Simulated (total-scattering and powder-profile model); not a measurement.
# Pair distribution function of ZnS

Wurtzite-2H (ZnS) (space group P6₃mc, No. 186), a = 3.811 Å and c = 6.234 Å. G(r) = 4πr(ρ(r) − ρ₀) was simulated for X-rays from the atoms' positions and thermal motion, cut at Q = 27 Å⁻¹ as a measurement would be.

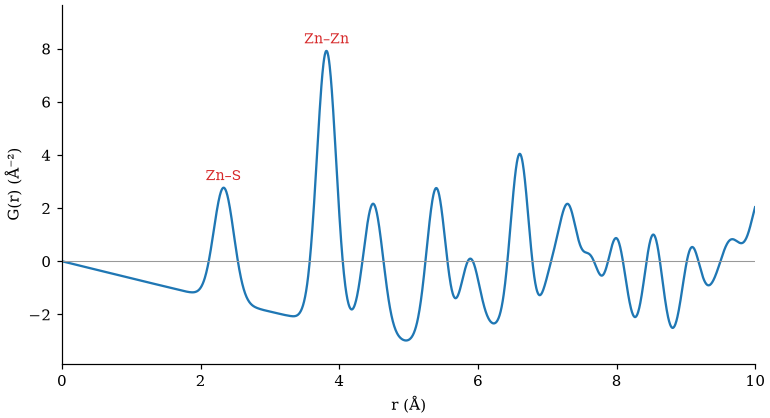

The first peak, at 2.33 Å, comes from Zn–S pairs: in the structure Zn has four S neighbours at 2.31 to 2.40 Å. Next come S–S pairs at 3.81 Å, Zn–Zn pairs at 3.81 Å and Zn–S pairs at 3.83 Å. With X-rays a pair counts by the product of its electrons: Zn–Zn weighs 3.5 times as much as S–S. Below the first distance there are no pairs, so G(r) falls along −4πρ₀r, here with ρ₀ = 0.051 atoms/Å³.
